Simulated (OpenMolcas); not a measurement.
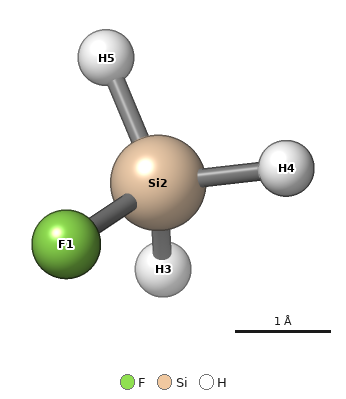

*The structure (ball-and-stick view, seen at a tilt; atoms are numbered from 1 in the order of the input).*

Bond lengths as drawn: F–Si 1.60 Å and H–Si 1.48 Å.

## SiH$_{3}$F: energy and gradient calculation (part 1 of 2)

SiH$_{3}$F, multiplicity 3, computed with BHLYP/ANO-S-VDZ, UKS (OpenMolcas 26.06).

The geometry is that of the parent species in another charge or spin state. The geometry comes from this level: PBE0-D4/def2-TZVP.

Input file
```
* FH3Si Kohn-Sham DFT

&GATEWAY
  COORD
  5
  angstrom
  F       -1.274600       0.162800       0.858000
  Si       0.043300      -0.019300      -0.030700
  H       -0.367800      -0.192600      -1.443700
  H        0.768600      -1.217900       0.451600
  H        0.880500       1.193400       0.123400
  BASIS = ANO-S-VDZ
  GROUP = NoSym

&SEWARD

&SCF
  UHF
  SPIN = 3
  KSDFT = HYB_GGA_XC_BHANDHLYP
  THRESHOLDS = 1e-11 1e-08 1e-08 1e-07
  PRORBITALS = 0

&ALASKA
```

Command:
```bash
export MOLCAS_MEM=1860
pymolcas job.inp > job.log
```

What the program printed
```
--- Start Module: gateway ---

                                              &GATEWAY

                       available to each process: 1.9 GB of memory, 1 thread

++    Symmetry information:
      ---------------------

                    Character Table for C1

                             E
                    a        1  x, y, xy, Rz, z, xz, Ry, yz, Rx, I
--

++    Basis set information:
      ----------------------

      Basis set label: F.ANO-S...3S2P.

      Electronic valence basis set:
      ------------------
      Associated Effective Charge   9.000000 au
      Associated Actual Charge      9.000000 au
      Nuclear Model: Point charge

      Shell  nPrim  nBasis  Cartesian Spherical Contaminant
         s      10       3        X
         p       6       2        X

      Basis set label: SI.ANO-S...4S3P.

      Electronic valence basis set:
      ------------------
      Associated Effective Charge  14.000000 au
      Associated Actual Charge     14.000000 au
      Nuclear Model: Point charge

      Shell  nPrim  nBasis  Cartesian Spherical Contaminant
         s      13       4        X
         p      10       3        X

      Basis set label: H.ANO-S...2S.

      Electronic valence basis set:
      ------------------
      Associated Effective Charge   1.000000 au
      Associated Actual Charge      1.000000 au
      Nuclear Model: Point charge

      Shell  nPrim  nBasis  Cartesian Spherical Contaminant
         s       7       2        X
--

++    Molecular structure info:
      -------------------------

                    ************************************************
                    **** Cartesian Coordinates / bohr, angstrom ****
                    ************************************************

     Center  Label                x              y              z                     x              y              z
        1      F1              -2.408645       0.307647       1.621385             -1.274600       0.162800       0.858000
        2      SI2              0.081825      -0.036472      -0.058015              0.043300      -0.019300      -0.030700
        3      H3              -0.695041      -0.363961      -2.728198             -0.367800      -0.192600      -1.443700
        4      H4               1.452444      -2.301497       0.853400              0.768600      -1.217900       0.451600
        5      H5               1.663904       2.255199       0.233192              0.880500       1.193400       0.123400

                    ***************************************
                    *    InterNuclear Distances / bohr    *
                    ***************************************

               1 F1            2 SI2           3 H3            4 H4            5 H5
    1 F1       0.000000
    2 SI2      3.023449        0.000000
    3 H3       4.722961        2.800116        0.000000
    4 H4       4.722864        2.799931        4.603649        0.000000
    5 H5       4.722890        2.799916        4.603743        4.603570        0.000000

                    *******************************************
                    *    InterNuclear Distances / angstrom    *
                    *******************************************

               1 F1            2 SI2           3 H3            4 H4            5 H5
    1 F1       0.000000
    2 SI2      1.599940        0.000000
    3 H3       2.499284        1.481757        0.000000
    4 H4       2.499232        1.481660        2.436146        0.000000
    5 H5       2.499246        1.481652        2.436196        2.436104        0.000000

                    **************************************
                    *    Valence Bond Angles / degree    *
                    **************************************
                          Atom centers                 Phi
                      3 H3       2 SI2      4 H4       110.59
                      3 H3       2 SI2      5 H5       110.59
                      4 H4       2 SI2      5 H5       110.59
--

            Nuclear Potential Energy             63.04280721 au

--- Stop Module: gateway /rc=_RC_ALL_IS_WELL_ ---

--- Start Module: seward ---

                                              &SEWARD

                       available to each process: 1.9 GB of memory, 1 thread

               SEWARD will generate:
                  Multipole Moment integrals up to order  2
                  Kinetic Energy integrals
                  Nuclear Attraction integrals (point charge)
                  One-Electron Hamiltonian integrals
                  Velocity integrals
                  Orbital angular momentum around ( -0.8206   0.0882   0.5505 )
                  Velocity quadrupole around ( -0.8206   0.0882   0.5505 )
                  Two-Electron Repulsion integrals

                   Integrals are discarded if absolute value <: 1.00E-14
                   Integral cutoff threshold is set to       <: 1.00E-16

            Nuclear Potential Energy             63.04280721 au

      Basis set specifications :
      Symmetry species         a
      Basis functions           28

--- Stop Module: seward /rc=_RC_ALL_IS_WELL_ ---

--- Start Module: scf ---

                                                &SCF

                       available to each process: 1.9 GB of memory, 1 thread

++    Input section:
      --------------

      Header of the integral files:

      Cartesian coordinates in angstrom:
      -----------------------------------------------------
      No.  Label        X            Y            Z
      -----------------------------------------------------
       1   F1        -1.27460000   0.16280000   0.85800000
       2   SI2        0.04330000  -0.01930000  -0.03070000
       3   H3        -0.36780000  -0.19260000  -1.44370000
       4   H4         0.76860000  -1.21790000   0.45160000
       5   H5         0.88050000   1.19340000   0.12340000
      -----------------------------------------------------
      Nuclear repulsion energy =   63.04280721
--

++    Orbital specifications:
      -----------------------

      Symmetry species               1
                                     a
      Frozen orbitals                0
      Start temperature = 0.500
      End temperature   = 0.010
      Temperature Factor= 0.460
      Deleted orbitals               0
      Total number of orbitals      28
      Number of basis functions     28
--

      Molecular charge                           0.000

      Numerical integration parameters
      --------------------------------
      Radial quadrature type:                         MHL
      Size of radial grid:                            75
      Lebedev angular grid:                           29
      Angular grid pruned with the crowding factor:  3.00E+00
                                 and fading factor:  6.00E+00
      Screening threshold for integral computation:   1.00E-12
      Radial quadrature accuracy:                     1.00E-25
      Maximum batch size:                             128
      AO values are stored on disk
      The same grid will be used for all iterations.

      DFT functional specifications
      -----------------------------
      Using Libxc version: 6.2.2
      Please cite the following reference:
      S. Lehtola, C. Steigemann, M. J.T. Oliveira, and M. A.L. Marques.,  SoftwareX 7, 1–5 (2018) doi:10.1016/j.softx.2017.11.002

      * BHandHLYP
        - Defined through Gaussian implementation. doi:

++    Optimization specifications:
      ----------------------------

      SCF Algorithm: Conventional USCF
      D(i)-D(i-1) density differences are used
      Number of density matrices in core                 5
      Maximum number of NDDO SCF iterations            400
      Maximum number of HF SCF iterations              400
      Threshold for SCF energy change             1.00E-11
      Threshold for density matrix                1.00E-08
      Threshold for Fock matrix                   1.00E-08
      Threshold for linear dependence             1.00E-09
      Threshold at which DIIS is turned on        1.50E-01
      Maximum depth in the DIIS procedure                5
      Maximum depth in the BFGS Hessian update          30
      Threshold at which QNR/C2DIIS is turned on  7.50E-02
      Threshold for Norm(delta) (QNR/C2DIIS)      1.00E-07
      All orbitals punched on: UHFORB
--

      Input vectors read from INPORB
      Orbital file label: *Guess orbitals

++ Convergence information
                               UHF [...]      iterations: Energy and convergence statistics

Iter     Tot. [...]      One-elec.       Two-elec.     Energy      Max Dij or  Max Fij      DNorm      TNorm      AccCon     Time
         Energy          Energy          Energy        Change      Delta Norm                                                in Sec.
   1  -388.256068784  -675.009445867   223.710569873   0.00E+00    1.72E-01*   2.14E+00*    9.24E+00   8.01E+01   None         0.
   2  -388.587742938  -684.663601787   233.033051640  -3.32E-01*   3.39E-01*   2.04E-01*    4.78E+00   8.13E+01   EDIIS        0.
   3  -389.855924609  -675.758392681   222.859660863  -1.27E+00*   2.24E-01*   2.58E-01*    3.43E+00   8.00E+01   EDIIS        0.
   4  -390.125250261  -688.999169709   235.831112238  -2.69E-01*   2.31E-01*   1.86E-01*    4.16E+00   8.19E+01   EDIIS        0.
   5  -390.581196097  -678.652652347   225.028649041  -4.56E-01*   2.92E-01*   1.14E-01*    3.07E+00   8.03E+01   EDIIS        0.
   6  -390.653625401  -684.870607841   231.174175231  -7.24E-02*   1.28E-01*   8.68E-02*    2.61E+00   8.12E+01   EDIIS        0.
   7  -390.721012632  -681.130424430   227.366604588  -6.74E-02*   1.27E-01*   4.86E-02*    1.22E+00   8.07E+01   EDIIS        0.
   8  -390.725110894  -683.098517360   229.330599257  -4.10E-03*   2.63E-02*   2.46E-02*    3.15E-01   8.10E+01   EDIIS        0.
   9  -390.746364903  -682.132726557   228.343554444  -2.13E-02*   3.81E-02*   2.01E-02*    7.91E-01   8.08E+01   EDIIS        0.
  10  -390.768053846  -682.333595630   228.522734575  -2.17E-02*   8.33E-02*   1.00E-02*    5.08E-01   8.09E+01   EDIIS        0.
  11  -390.768973311  -682.033889468   228.222108948  -9.19E-04*   3.87E-02*   1.60E-02*    1.89E-01   8.08E+01   EDIIS        0.

       Fermi aufbau procedure completed!
      nOcc(alpha)=   14
      nOcc(beta) =   12

  12  -390.768565763  -682.506958814   228.695585842   4.08E-04*   3.22E-02*   5.88E-03*    2.09E-01   8.09E+01   c2DIIS       0.
  13  -390.769636747  -682.165963483   228.353519527  -1.07E-03*   2.31E-02*   2.35E-03*    6.62E-02   8.08E+01   QNRc2DIIS    0.
  14  -390.769707270  -682.240611418   228.428096939  -7.05E-05*   5.12E-02*   3.73E-03*    7.94E-02   8.08E+01   QNRc2DIIS    0.
  15  -390.769824168  -682.190504007   228.377872631  -1.17E-04*   3.23E-02*   1.18E-03*    1.14E-01   8.08E+01   QNRc2DIIS    0.
  16  -390.769851896  -682.168342826   228.355683721  -2.77E-05*   2.60E-02*   4.15E-04*    9.92E-02   8.08E+01   QNRc2DIIS    0.
  17  -390.769863945  -682.175773182   228.363102028  -1.20E-05*   4.05E-03*   1.88E-04*    1.15E-01   8.08E+01   QNRc2DIIS    0.
  18  -390.769865013  -682.171232507   228.358560284  -1.07E-06*   8.27E-03*   9.75E-05*    1.71E-02   8.08E+01   QNRc2DIIS    0.
  19  -390.769866057  -682.172074919   228.359401653  -1.04E-06*   3.55E-03*   8.96E-05*    3.43E-02   8.08E+01   QNRc2DIIS    0.
  20  -390.769866343  -682.172032687   228.359359135  -2.85E-07*   4.96E-03*   9.73E-05*    1.09E-02   8.08E+01   QNRc2DIIS    0.
  21  -390.769866483  -682.171860460   228.359186768  -1.40E-07*   1.64E-03*   1.08E-04*    1.55E-02   8.08E+01   QNRc2DIIS    0.
  22  -390.769866714  -682.172360614   228.359686691  -2.31E-07*   6.61E-02*   1.07E-04*    2.37E-03   8.08E+01   QNRc2DIIS    0.
  23  -390.769872648  -682.178795321   228.366115463  -5.93E-06*   8.08E-02*   2.69E-04*    9.12E-02   8.08E+01   QNRc2DIIS    0.
  24  -390.769878130  -682.184996347   228.372311008  -5.48E-06*   4.69E-02*   5.04E-04*    1.08E-01   8.08E+01   QNRc2DIIS    0.
  25  -390.769873972  -682.174927227   228.362246046   4.16E-06*   2.30E-01*   7.75E-04*    7.94E-02   8.08E+01   QNRc2DIIS    0.
  26  -390.769884441  -682.193550450   228.380858800  -1.05E-05*   4.37E-02*   9.83E-04*    3.08E-01   8.08E+01   QNRc2DIIS    0.
  27  -390.769899666  -682.172045907   228.359339032  -1.52E-05*   6.67E-03*   5.85E-04*    1.29E-01   8.08E+01   QNRc2DIIS    0.
  28  -390.769890879  -682.174357124   228.361659035   8.79E-06*   8.72E-02*   9.63E-04*    2.94E-02   8.08E+01   QNRc2DIIS    0.
  29  -390.769891860  -682.179268629   228.366569560  -9.81E-07*   1.27E-02*   4.55E-04*    1.39E-01   8.08E+01   QNRc2DIIS    0.
  30  -390.769884533  -682.166352196   228.353660454   7.33E-06*   2.90E-01*   8.24E-04*    5.04E-02   8.08E+01   QNRc2DIIS    0.
  31  -390.769920031  -682.180484806   228.367757566  -3.55E-05*   3.28E-01*   4.25E-04*    3.94E-01   8.08E+01   QNRc2DIIS    0.
  32  -390.769885562  -682.174825722   228.362132951   3.45E-05*   1.56E-01*   4.94E-04*    4.47E-01   8.08E+01   QNRc2DIIS    0.
  33  -390.769903130  -682.181787338   228.369076999  -1.76E-05*   8.71E-02*   5.85E-04*    2.16E-01   8.08E+01   QNRc2DIIS    0.
  34  -390.769897216  -682.173147964   228.360443538   5.91E-06*   1.17E-01*   1.61E-04*    1.24E-01   8.08E+01   QNRc2DIIS    0.
  35  -390.769905324  -682.164458416   228.351745883  -8.11E-06*   1.31E-01*   6.47E-04*    1.60E-01   8.08E+01   QNRc2DIIS    0.
  36  -390.769814696  -682.124500334   228.311878429   9.06E-05*   1.57E-01*   2.20E-03*    2.18E-01   8.08E+01   QNRc2DIIS    0.
  37  -390.768813327  -682.012103987   228.200483452   1.00E-03*   1.79E-01*   7.01E-03*    4.74E-01   8.08E+01   QNRc2DIIS    0.
  38  -390.769924284  -682.182220382   228.369488888  -1.11E-03*   1.62E-02*   6.09E-04*    6.77E-01   8.08E+01   QNRc2DIIS    0.
  39  -390.769923940  -682.159921339   228.347190190   3.44E-07*   5.12E-03*   6.61E-04*    2.29E-02   8.08E+01   QNRc2DIIS    0.
  40  -390.769926378  -682.174635045   228.361901459  -2.44E-06*   3.07E-03*   6.83E-05*    7.70E-03   8.08E+01   QNRc2DIIS    0.
  41  -390.769926404  -682.174824713   228.362091100  -2.66E-08*   1.82E-02*   7.79E-05*    4.36E-03   8.08E+01   QNRc2DIIS    0.
  42  -390.769926737  -682.176103657   228.363369710  -3.33E-07*   2.58E-02*   1.22E-04*    2.36E-02   8.08E+01   QNRc2DIIS    0.
  43  -390.769927282  -682.173969590   228.361235099  -5.45E-07*   1.52E-02*   6.54E-05*    3.44E-02   8.08E+01   QNRc2DIIS    0.
  44  -390.769927558  -682.174139057   228.361404290  -2.76E-07*   1.32E-02*   5.88E-05*    2.22E-02   8.08E+01   QNRc2DIIS    0.
  45  -390.769927687  -682.174087371   228.361352475  -1.29E-07*   8.05E-04*   1.90E-05*    2.03E-02   8.08E+01   QNRc2DIIS    0.
  46  -390.769927696  -682.174100300   228.361365395  -9.09E-09*   4.89E-04*   1.36E-05*    1.91E-03   8.08E+01   QNRc2DIIS    0.
  47  -390.769927703  -682.174015584   228.361280672  -7.53E-09*   4.64E-04*   4.78E-06*    1.55E-03   8.08E+01   QNRc2DIIS    0.
  48  -390.769927705  -682.173974400   228.361239486  -1.23E-09*   5.04E-04*   2.29E-06*    7.65E-04   8.08E+01   QNRc2DIIS    0.
  49  -390.769927705  -682.173948370   228.361213456  -5.02E-10*   1.05E-04*   1.81E-06*    9.08E-04   8.08E+01   QNRc2DIIS    0.
  50  -390.769927705  -682.173958853   228.361223938  -9.89E-11*   4.10E-05*   7.36E-07*    1.62E-04   8.08E+01   QNRc2DIIS    0.
  51  -390.769927705  -682.173967646   228.361232732  -3.42E-11*   2.29E-05*   1.69E-07*    1.55E-04   8.08E+01   QNRc2DIIS    0.
  52  -390.769927705  -682.173967104   228.361232190  -1.76E-12    1.25E-05*   8.69E-08*    4.55E-05   8.08E+01   QNRc2DIIS    0.
  53  -390.769927705  -682.173966361   228.361231446  -5.12E-13    2.11E-06*   5.46E-08*    2.67E-05   8.08E+01   QNRc2DIIS    0.
  54  -390.769927705  -682.173966456   228.361231542  -1.14E-13    1.73E-06*   2.97E-08*    8.30E-06   8.08E+01   QNRc2DIIS    0.
  55  -390.769927705  -682.173966592   228.361231677   5.12E-13*   1.01E-07*   5.01E-09     4.29E-06   8.08E+01   QNRc2DIIS    0.
  56  -390.769927705  -682.173966626   228.361231712  -5.68E-13    1.32E-07*   2.04E-09     2.91E-07   8.08E+01   QNRc2DIIS    0.
  57  -390.769927705  -682.173966618   228.361231704   2.27E-13*   5.69E-08    1.16E-09     3.30E-07   8.08E+01   QNRc2DIIS    0.
  58  -390.769927705  -682.173966635   228.361231721  -5.68E-13    1.37E-08    8.23E-10     1.56E-07   8.08E+01   QNRc2DIIS    0.

       Convergence after  58 Iterations
--

 *****************************************************************************************************************************
 *                                             SCF/KS-DFT Program, Final results                                             *
 *                                                       Final Results                                                       *
 *****************************************************************************************************************************
```

Cost: the OpenMolcas run behind this (5 atoms in its input) took 12 s of wall time on one thread of Arm Neoverse V1. The host was shared with other jobs.
